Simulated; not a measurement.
# Na6N: a trial structure relaxed, part 2 of 3

Aim: relax a trial structure of Na6N and see where it ends.

DFT PBE, scalar-relativistic, plane waves, PAW. Earlier steps stand in the parts before.

### Step 5. Spin check on a coarse mesh

input.yaml

```yaml
crystal:
  lattice:
    - [7.7904472452, 0.0, 0.0]
    - [0.0, 7.7904472452, 0.0]
    - [0.0, 0.0, 7.7904472452]
  atoms:
    - { symbol: Na, position: [0.1933507807, 0.5, 0.5] }
    - { symbol: Na, position: [0.5, 0.5, 0.8066492193] }
    - { symbol: Na, position: [0.5, 0.5, 0.1933507807] }
    - { symbol: Na, position: [0.5, 0.1933507807, 0.5] }
    - { symbol: Na, position: [0.5, 0.8066492193, 0.5] }
    - { symbol: Na, position: [0.8066492193, 0.5, 0.5] }
    - { symbol: "N", position: [0.0, 0.0, 0.0], spin: 1.0 }
basis:
  ecutwfc: 420
kpoints:
  mp_grid: { grid: [2, 2, 2] }
hamiltonian:
  xc: pbe
scf:
  occupations: { method: gaussian, width: 0.1 }
  lower_state_search: "off"
output:
  forces: true
  stress: true
  eigenvalues: true
  populations: true
magnetization:
  spin_polarized: true
```

Started as:

```console
$ dft run input.yaml --threads 1 --pin off --max-ram 2048MiB --backend cpu --events-out ev --progress --plain --runs-dir out
```

Standard output, cut to the lines that bear on the results:

```text
[...]
SCF converged after 29 iterations
Magnetization: 2.1848 μB (30.5924 up, 28.4076 down)
Absolute magnetization: 3.1632 μB (∫|ρ↑−ρ↓|, with the PAW one-centre terms)
Spin contamination: 0.5349 ħ² per cell (⟨S²⟩ above its minimum at these occupations)
[...]
Free energy (F): -9294.756357 eV
[...]
E sigma→0 (E₀):  -9294.731411 eV
Entropy (-TS):   -0.049892 eV (-7.127 meV/atom)
Fermi energy:    -0.280188 eV
[...]
        0.000000      -0.000000       0.414412
  P = ⅓ Tr σ = 0.4144 GPa (4.144 kbar)
--- Band table (eV; the first three rows and the last of 8) ---
[...]
--- Löwdin populations: 7 sites ---
  site symbol       q [e]    m [muB]
     0     Na      8.9105    -0.0703
     1     Na      8.9105    -0.0703
     2     Na      8.9105    -0.0703
     3     Na      8.9105    -0.0703
     4     Na      8.9105    -0.0703
     5     Na      8.9105    -0.0703
     6      N      5.2909     2.7016
  spilling = 0.004175 (of n_electrons = 59.000000)
```

It took 17 s on 1 thread of Arm Neoverse V2, shared host; peak memory 0.61 GiB.

By site:

| atom | moment in the atom's sphere (μB) | Löwdin electrons |
| --- | --- | --- |
| Na1 | -0.02 | 8.91 |
| Na2 | -0.02 | 8.91 |
| Na3 | -0.02 | 8.91 |
| Na4 | -0.02 | 8.91 |
| Na5 | -0.02 | 8.91 |
| Na6 | -0.02 | 8.91 |
| N7 | 2.67 | 5.29 |

The Löwdin counts miss 0.25 of the 59 electrons, which the atomic orbitals do not span, so they are no charges.

The same cell is solved with trial moments on N. The largest site moment that stays is 2.67 μB and the cell's total 2.18 μB. The workflow keeps spin only above 0.25 μB on a site, so spin is kept from here on.

### Step 6. Final relaxation

The end of the coarse run is made exact in the group found at a tolerance of 0.06 Å and reduced to its primitive cell.

Changes to input.yaml since step 5:

```diff
@@ -12,3 +12,3 @@
     - { symbol: Na, position: [0.8066492193, 0.5, 0.5] }
-    - { symbol: "N", position: [0.0, 0.0, 0.0], spin: 1.0 }
+    - { symbol: "N", position: [0.0, 0.0, 0.0], spin: 2.94 }
 basis:
@@ -16,3 +16,3 @@
 kpoints:
-  mp_grid: { grid: [2, 2, 2] }
+  mp_grid: { grid: [6, 6, 6] }
 hamiltonian:
@@ -21,3 +21,2 @@
   occupations: { method: gaussian, width: 0.1 }
-  lower_state_search: "off"
 output:
@@ -29 +28,6 @@
   spin_polarized: true
+relax:
+  adjacent_minimum: "off"
+  f_tol: 0.01
+  max_steps: 80
+  cell: { stress_tol: 0.05 }
```

Started as:

```console
$ dft run input.yaml --threads 1 --pin off --max-ram 2048MiB --backend cpu --events-out ev --progress --plain --runs-dir out
```

Standard output:

```text
Warning: RAYON_NUM_THREADS=1 ignored (pool sized by the plan → 1); use --threads N
[... 9 set-up lines as earlier in the session ...]
Crystal: 7 atoms, lattice volume = 472.811 Å³
Basis set: ecut = 420 eV, 9171 PW (Γ), exchange–correlation on 108×108×108 points (8 copies of the dense FFT grid, shifted against one another)
Bands: 38, of which v1, the nominal top of the filled ones, is band 30 counted from 1 (29 counted from 0)
[... 1 set-up line as earlier in the session ...]
Space group: Pm-3m (ITA 221), of the structure as read, at distance tolerance 7.8e-5 Å
Magnetic group: BNS 221.92 (UNI 1594), of the structure as read, at distance tolerance 7.8e-5 Å
k-points: 20 of 216
[... 5 set-up lines as earlier in the session ...]
Starting moments: Σ|m| = 2.94 μB on 1 of 7 sites
[... 2 set-up lines as earlier in the session ...]
SCF iter   1: F=—  HF=-9304.554549 eV  |F-HF|=—  |Δ(HF+E_count)|=         —  Δρ=7.51e-2 (↑7.51e-2 ↓1.37e-2)  dr2=1.03e2  dr2_m=4.74e0  M=0.000 μB ∫|m|=0.098 μB  β_m=0.30  ethr=3.10e-3  ⟨swp⟩=10.7  Hψ=8170  notcnv=0
preconditioner: auto → Resta (q_TF=auto, 1.929 Å⁻¹)  ε∞=3.4  [insulator: Δε(μ)=0.462 eV  Ē_g=3.471 eV  σ=0.100 eV  W_gap=1.00  n_scr=56 (ndim 8)  ℏωp=5.4 eV  f_vac=0.318  D(μ)=0.01/eV (n_scr^D=0)  ε∞_Penn≈3.4]
spin=Collinear: Resta preconditioning applied to the charge; magnetization (m = ρ↑ − ρ↓) channel mixes plain (no charge-response kernel on spin).
SCF iter   2: F=—  HF=-9300.928780 eV  |F-HF|=—  |Δ(HF+E_count)|=    3.63e0  Δρ=6.28e-2 (↑2.34e-2 ↓6.28e-2)  dr2=6.97e1  dr2_m=1.84e0  M=0.029 μB ∫|m|=0.379 μB  β_m=0.30  ethr=3.10e-3  ⟨swp⟩=3.6  Hψ=3845  notcnv=0  defer=75
preconditioner: auto → none  [metal: Δε(μ)=0.018 eV  Ē_g=4.403 eV  σ=0.100 eV  W_gap=0.10  n_scr=56 (ndim 8)  ℏωp=5.1 eV  f_vac=0.311  D(μ)=7.56/eV (n_scr^D=32)]
SCF iter   3: F=—  HF=-9294.456116 eV  |F-HF|=—  |Δ(HF+E_count)|=    6.47e0  Δρ=2.01e-2 (↑1.20e-2 ↓2.01e-2)  dr2=1.22e0  dr2_m=1.08e0  M=2.881 μB ∫|m|=2.950 μB  β_m=1.00  ethr=3.10e-3  ⟨swp⟩=3.0  Hψ=2490  notcnv=0  defer=87
SCF iter   4: F=—  HF=-9294.901055 eV  |F-HF|=—  |Δ(HF+E_count)|=   4.45e-1  Δρ=4.86e-3 (↑1.90e-3 ↓4.86e-3)  dr2=7.08e-1  dr2_m=1.77e-2  M=2.905 μB ∫|m|=3.023 μB  β_m=1.00  ethr=2.07e-3  ⟨swp⟩=2.0  Hψ=2303  notcnv=0  defer=97
SCF iter   5: F=—  HF=-9294.772803 eV  |F-HF|=—  |Δ(HF+E_count)|=   1.28e-1  Δρ=1.88e-3 (↑1.32e-3 ↓1.88e-3)  dr2=2.21e-1  dr2_m=1.60e-3  M=2.849 μB ∫|m|=3.009 μB  β_m=0.30  ethr=1.20e-3  ⟨swp⟩=2.0  Hψ=2188  notcnv=0  defer=103
Mixer restart at iter 5: flushing history
spin-set hold released at iteration 5 (site moments contracting): the magnetisation degrees of freedom join the quasi-Newton model from the next iteration; the mixer history was flushed
SCF iter   6: F=—  HF=-9294.826450 eV  |F-HF|=—  |Δ(HF+E_count)|=   5.36e-2  Δρ=9.92e-3 (↑1.66e-3 ↓9.92e-3)  dr2=1.36e0  dr2_m=9.21e-2  M=2.282 μB ∫|m|=2.469 μB  β_m=0.15  ethr=3.75e-4  ⟨swp⟩=2.0  Hψ=1787  notcnv=0  defer=104  recentre
SCF iter   7: F=—  HF=-9294.793813 eV  |F-HF|=—  |Δ(HF+E_count)|=   3.26e-2  Δρ=1.75e-3 (↑1.01e-3 ↓1.75e-3)  dr2=1.60e-1  dr2_m=1.60e-3  M=2.828 μB ∫|m|=3.000 μB  β_m=0.03  ethr=3.75e-4  ⟨swp⟩=2.0  Hψ=1932  notcnv=0  defer=104
SCF iter   8: F=—  HF=-9294.786525 eV  |F-HF|=—  |Δ(HF+E_count)|=   7.29e-3  Δρ=9.56e-4 (↑8.82e-4 ↓9.56e-4)  dr2=7.36e-2  dr2_m=8.87e-4  M=2.790 μB ∫|m|=2.970 μB  β_m=0.10  ethr=2.71e-4  ⟨swp⟩=1.0  Hψ=1454  notcnv=0  defer=104
SCF iter   9: F=—  HF=-9294.820739 eV  |F-HF|=—  |Δ(HF+E_count)|=   3.42e-2  Δρ=4.79e-4 (↑4.05e-4 ↓4.79e-4)  dr2=1.70e-2  dr2_m=1.46e-4  M=2.736 μB ∫|m|=2.934 μB  β_m=0.25  ethr=1.25e-4  ⟨swp⟩=2.0  Hψ=1516  notcnv=0  defer=104
SCF iter  10: F=—  HF=-9294.841756 eV  |F-HF|=—  |Δ(HF+E_count)|=   2.10e-2  Δρ=2.97e-3 (↑2.91e-4 ↓2.97e-3)  dr2=1.49e-1  dr2_m=9.20e-3  M=2.543 μB ∫|m|=2.757 μB  β_m=0.41  ethr=2.87e-5  ⟨swp⟩=2.0  Hψ=1734  notcnv=0  defer=104  recentre
SCF iter  11: F=—  HF=-9294.834946 eV  |F-HF|=—  |Δ(HF+E_count)|=   6.81e-3  Δρ=4.69e-4 (↑7.20e-5 ↓4.69e-4)  dr2=2.63e-3  dr2_m=2.32e-4  M=2.663 μB ∫|m|=2.885 μB  β_m=0.44  ethr=2.87e-5  ⟨swp⟩=1.1  Hψ=1589  notcnv=0  defer=102
SCF iter  12: F=—  HF=-9294.835029 eV  |F-HF|=—  |Δ(HF+E_count)|=   8.24e-5  Δρ=5.58e-5 (↑2.95e-5 ↓5.58e-5)  dr2=4.69e-6  dr2_m=7.22e-6  M=2.677 μB ∫|m|=2.905 μB  β_m=0.48  ethr=4.46e-6  ⟨swp⟩=1.6  Hψ=1444  notcnv=0  defer=102
SCF iter  13: F=—  HF=-9294.835158 eV  |F-HF|=—  |Δ(HF+E_count)|=   1.29e-4  Δρ=5.13e-5 (↑2.50e-5 ↓5.13e-5)  dr2=1.54e-5  dr2_m=5.95e-6  M=2.673 μB ∫|m|=2.906 μB  β_m=0.48  ethr=7.94e-9  ⟨swp⟩=3.5  Hψ=2717  notcnv=0  defer=102
SCF iter  14: F=—  HF=-9294.835175 eV  |F-HF|=—  |Δ(HF+E_count)|=   1.70e-5  Δρ=1.01e-4 (↑1.15e-5 ↓1.01e-4)  dr2=1.59e-4  dr2_m=1.11e-5  M=2.668 μB ∫|m|=2.906 μB  β_m=0.44  ethr=7.94e-9  ⟨swp⟩=2.0  Hψ=1692  notcnv=0  defer=102  recentre
SCF iter  15: F=—  HF=-9294.835168 eV  |F-HF|=—  |Δ(HF+E_count)|=   7.19e-6  Δρ=5.33e-5 (↑6.99e-6 ↓5.33e-5)  dr2=4.31e-5  dr2_m=3.27e-6  M=2.669 μB ∫|m|=2.909 μB  β_m=0.72  ethr=7.94e-9  ⟨swp⟩=2.0  Hψ=1614  notcnv=0  defer=102
SCF iter  16: F=—  HF=-9294.835165 eV  |F-HF|=—  |Δ(HF+E_count)|=   2.19e-6  Δρ=1.21e-5 (↑2.40e-6 ↓1.21e-5)  dr2=2.11e-6  dr2_m=1.95e-7  M=2.669 μB ∫|m|=2.912 μB  β_m=0.80  ethr=7.94e-9  ⟨swp⟩=2.0  Hψ=1622  notcnv=0  defer=102
SCF iter  17: F=-9294.835165 eV  HF=-9294.835165 eV  |F-HF|=8.11e-9  |Δ(HF+E_count)|=   1.98e-8  Δρ=5.93e-7 (↑4.36e-7 ↓5.93e-7)  dr2=1.99e-9  dr2_m=1.07e-9  M=2.668 μB ∫|m|=2.914 μB  ethr=1.69e-10  ⟨swp⟩=11.5  Hψ=6367  notcnv=0
SCF 1 converged in 17 iterations: F = -9294.835165 eV  dr2 = 1.99e-9
relax step   1: F+E_penalty+E_count = -9294.83516532 eV  Δ(F+E_penalty+E_count) = +0.000e0 eV  max|allowed force component| = 1.412e-2 eV/Å  Δτ_max = 0.0000 Å  P = +0.450 GPa  Ω = 472.811 Å³  (17 SCF iters, dr2 threshold 1.00e-7 eV, accepted)
[... from here on, the SCF cycles and remarks between the steps are left out ...]
relax step   2: F+E_penalty+E_count = -9294.86434948 eV  Δ(F+E_penalty+E_count) = -2.918e-2 eV  max|allowed force component| = 8.410e-3 eV/Å  Δτ_max = 0.0048 Å  P = +0.377 GPa  Ω = 484.572 Å³  energy of the carried Pulay correction = -1.458e-3 eV  (12 SCF iters, dr2 threshold 5.06e-7 eV, accepted)
relax step   3: F+E_penalty+E_count = -9294.93841986 eV  Δ(F+E_penalty+E_count) = -7.407e-2 eV  max|allowed force component| = 3.902e-2 eV/Å  Δτ_max = 0.0069 Å  P = +0.005 GPa  Ω = 556.521 Å³  energy of the carried Pulay correction = -9.653e-3 eV  (13 SCF iters, dr2 threshold 3.56e-7 eV, accepted)
relax step   4: F+E_penalty+E_count = -9294.93707814 eV  Δ(F+E_penalty+E_count) = +1.342e-3 eV  max|allowed force component| = 4.684e-2 eV/Å  Δτ_max = 0.0346 Å  P = +0.006 GPa  Ω = 561.624 Å³  energy of the carried Pulay correction = -1.019e-2 eV  (12 SCF iters, dr2 threshold 9.51e-8 eV, rejected (line search))
relax step   5: F+E_penalty+E_count = -9294.94001640 eV  Δ(F+E_penalty+E_count) = -1.597e-3 eV  max|allowed force component| = 3.760e-4 eV/Å  Δτ_max = 0.0160 Å  P = -0.002 GPa  Ω = 560.160 Å³  energy of the carried Pulay correction = -1.004e-2 eV  (12 SCF iters, accepted)
relax step   6: F+E_penalty+E_count = -9294.96405630 eV  Δ(F+E_penalty+E_count) = -2.404e-2 eV  max|allowed force component| = 2.658e-4 eV/Å  Δτ_max = 0.0000 Å  P = +0.062 GPa  Ω = 560.160 Å³  stress off target by 6.24e-2 GPa  SCF on the basis re-selected at this cell (its energy is not comparable with the rows above)  (15 SCF iters)
relax step   7: F+E_penalty+E_count = -9294.96554247 eV  Δ(F+E_penalty+E_count) = -1.486e-3 eV  max|allowed force component| = 2.134e-3 eV/Å  Δτ_max = 0.0041 Å  P = +0.006 GPa  Ω = 579.562 Å³  energy of the carried Pulay correction = -2.574e-3 eV  (13 SCF iters, dr2 threshold 9.75e-9 eV, accepted)
relax step   8: F+E_penalty+E_count = -9294.96806079 eV  Δ(F+E_penalty+E_count) = -2.518e-3 eV  max|allowed force component| = 2.150e-3 eV/Å  Δτ_max = 0.0000 Å  P = +0.005 GPa  Ω = 579.562 Å³  stress off target by 4.85e-3 GPa  SCF on the basis re-selected at this cell (its energy is not comparable with the rows above)  (14 SCF iters)
basis re-selected at this cell: Δ(F+E_penalty+E_count) = -2.518e-3 eV, ΔP = -0.001 GPa vs the last step (what re-selecting the basis moved, of the pressure what is left beyond the Pulay correction that the steps carried, after the strain that the cell walked since its last selection, with what the two solves' SCF thresholds leave and, on support functions, any second-order correction that the steps lacked; it is no measure of the basis error at this ecutwfc). This SCF's stress stands 4.85e-3 GPa from its target on what of the cell is left free (relax.cell.stress_tol is 5.00e-2 GPa) and its largest allowed force component is 2.15e-3 eV/Å (relax.f_tol is 1.00e-2 eV/Å): within both
SCF converged after 14 iterations
Magnetization: 2.7491 μB (30.8745 up, 28.1255 down)
Absolute magnetization: 2.8843 μB (∫|ρ↑−ρ↓|, with the PAW one-centre terms)
Spin contamination: 0.2239 ħ² per cell (⟨S²⟩ above its minimum at these occupations)
Per-site moments (μB) at R_I (Å): [(-0.0014011234625837003, 1.3580735794007588), (-0.001401123462583676, 1.3580735794007588), (-0.0014011234625837855, 1.3580735794007588), (-0.0014011234625842292, 1.3580735794007588), (-0.0014011234625842736, 1.3580735794007588), (-0.0014011234625837168, 1.3580735794007588), (2.8110044459088113, 2.5249031683847565)]
Free energy (F): -9294.968061 eV
Harris-Foulkes:  -9294.968061 eV  (|F-HF|=7.60e-10)
Internal energy: -9294.926805 eV  (E = F + TS)
E sigma→0 (E₀):  -9294.947433 eV
Entropy (-TS):   -0.041255 eV (-5.894 meV/atom)
Fermi energy:    -1.137135 eV
--- Per-component energies (eV) ---
  E_band       = -1659.743111
  E_kinetic    = 838.965357
  E_local      = -11626.630067  (includes V_loc(G=0)·N_el)
  E_nonlocal   = 739.339708
  E_hartree    = 4505.308885
  E_xc         = -283.736975
  E_vxc        = -363.127160  (∫ρ·V_xc dr)
  E_paw        = -1705.834595  (= ΣΔE_a)
  E_vpaw       = -258.909263  (= ΣTr[D̂ρ^β])
  E_aug_tail   = -0.000159  (compensation charges beyond the density's cutoff)
  E_ewald      = -1762.338959
  E_smearing   = -0.041255  (= −TS)
  E_closure    = 0.000000  (closes the sum)
  Σ components = -9294.968061   (vs F -9294.968061, Δ=0.00e0)
--- Forces (eV/Å), atoms counted from 1 ---
  atom   1  Na     0.00214951    -0.00000000    -0.00000000
  atom   2  Na     0.00000000     0.00000000    -0.00214951
  atom   3  Na    -0.00000000    -0.00000000     0.00214951
  atom   4  Na     0.00000000     0.00214951     0.00000000
  atom   5  Na    -0.00000000    -0.00214951    -0.00000000
  atom   6  Na    -0.00214951     0.00000000     0.00000000
  atom   7  N     -0.00000000    -0.00000000     0.00000000
  max |Σ_I F_I| component: 1.56e-17 eV/Å
--- Stress (GPa, compression-positive) ---
        0.004846       0.000000      -0.000000
        0.000000       0.004846      -0.000000
       -0.000000      -0.000000       0.004846
  P = ⅓ Tr σ = 0.0048 GPa (0.048 kbar)
--- Band table (eV; the first three rows and the last of 40) ---
  k-point 0 ↑: bands = ["-54.5103", "-54.5086", "-54.5086", "-54.5074", "-54.5074", "-54.5074", "-26.4616", "-26.4372", "-26.4372", "-26.4372", "-26.4372", "-26.4372", "-26.4366", "-26.4366", "-26.4366", "-26.4306", "-26.4306", "-26.4306", "-26.4208", "-26.4208", "-26.4208", "-26.4095", "-26.4095", "-26.4095", "-16.1960", "-4.6871", "-4.6871", "-4.6871", "-3.1646", "-0.6768", "-0.6768", "-0.6768", "-0.6742", "-0.6742", "-0.1819", "1.5652", "1.5652", "1.5652"]
[... 3 lines left out ...]
--- Relaxed structure (6 steps of the walk, 5 accepted, 2 SCFs on fresh bases) ---
  F+E_penalty+E_count = -9294.96806079 eV   max|allowed force component| = 2.150e-3 eV/Å   (the final SCF, on the basis selected at the relaxed cell)
  cell:  # Å, volume = 579.5622 Å³
    - [8.337452239035388, -4.846923693374543e-33, 3.2740809054583e-33]
    - [1.3160521286646113e-33, 8.337452239035388, 0.0]
    - [3.787662223961564e-33, 0.0, 8.337452239035388]
  atoms:
    - { symbol: Na, position: [0.19744038658547022, 0.49999999999999994, 0.49999999999999994] }
    - { symbol: Na, position: [0.49999999999999994, 0.49999999999999994, 0.8025596134145299] }
    - { symbol: Na, position: [0.49999999999999994, 0.49999999999999994, 0.19744038658547022] }
    - { symbol: Na, position: [0.49999999999999994, 0.19744038658547022, 0.49999999999999994] }
    - { symbol: Na, position: [0.49999999999999994, 0.8025596134145299, 0.49999999999999994] }
    - { symbol: Na, position: [0.8025596134145299, 0.49999999999999994, 0.49999999999999994] }
    - { symbol: N, position: [-1.7495747983900435e-19, -6.362090175963869e-20, -3.181045087981931e-20] }
--- Löwdin populations: 7 sites ---
  site symbol       q [e]    m [muB]
     0     Na      8.9419    -0.0107
     1     Na      8.9419    -0.0107
     2     Na      8.9419    -0.0107
     3     Na      8.9419    -0.0107
     4     Na      8.9419    -0.0107
     5     Na      8.9419    -0.0107
     6      N      5.1711     2.8277
  spilling = 0.003012 (of n_electrons = 59.000000)
```

It took 6.3 min on 1 thread of Arm Neoverse V2, shared host; peak memory 1.1 GiB.

Step by step:

| step | energy from step 1 (eV/cell) | largest force component (eV/Å) | pressure (GPa) | volume (Å³) |
| --- | --- | --- | --- | --- |
| 1 | 0.0000 | 0.0141 | 0.45 | 472.81 |
| 2 | -0.0292 | 0.0084 | 0.38 | 484.57 |
| 3 | -0.1033 | 0.0390 | 0.00 | 556.52 |
| 4 | -0.1019 | 0.0468 | 0.01 | 561.62 |
| 5 | -0.1049 | 0.0004 | 0.00 | 560.16 |
| 6 | -0.1289 | 0.0003 | 0.06 | 560.16 |
| 7 | -0.1304 | 0.0021 | 0.01 | 579.56 |
| 8 | -0.1329 | 0.0022 | 0.00 | 579.56 |

Step 1 is the start. Steps 6, 8 each repeat the geometry before them on a plane-wave basis chosen anew, so the energy can jump there without any move. Step 4 was tried and not accepted.

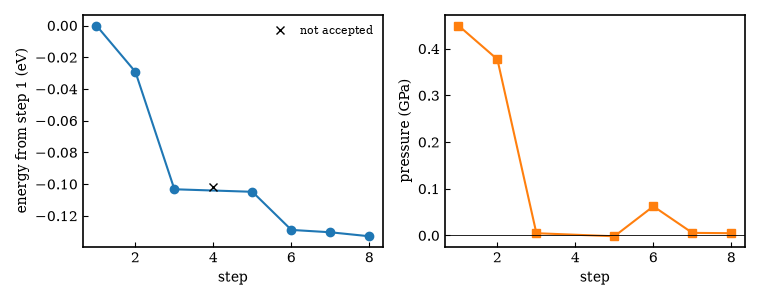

Energy and pressure along the relaxation.

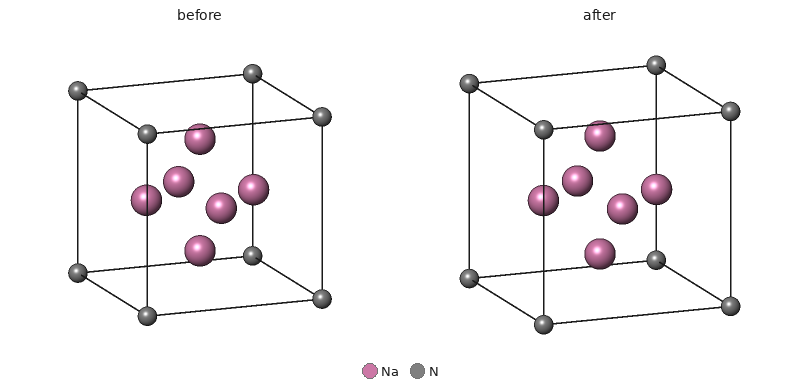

The structure before (left) and after (right) the relaxation, drawn at the same scale.

|  | before | after | change |
| --- | --- | --- | --- |
| a (Å) | 7.790 | 8.337 | +7.0 % |
| b (Å) | 7.790 | 8.337 | +7.0 % |
| c (Å) | 7.790 | 8.337 | +7.0 % |
| volume (Å³/atom) | 67.54 | 82.79 | +22.6 % |
| shortest distance (Å) | 3.013 | 3.292 | +9.3 % |
| space group (0.01 Å) | Pm-3m | Pm-3m | same |

Forces and stress were held to the start's 48 operations: a distortion of lower symmetry was not tested.

By site:

| atom | moment in the atom's sphere (μB) | Löwdin electrons |
| --- | --- | --- |
| Na1 | 0.00 | 8.94 |
| Na2 | 0.00 | 8.94 |
| Na3 | 0.00 | 8.94 |
| Na4 | 0.00 | 8.94 |
| Na5 | 0.00 | 8.94 |
| Na6 | 0.00 | 8.94 |
| N7 | 2.81 | 5.17 |

The Löwdin counts miss 0.18 of the 59 electrons, which the atomic orbitals do not span, so they are no charges.

[end of part 2 of 3]
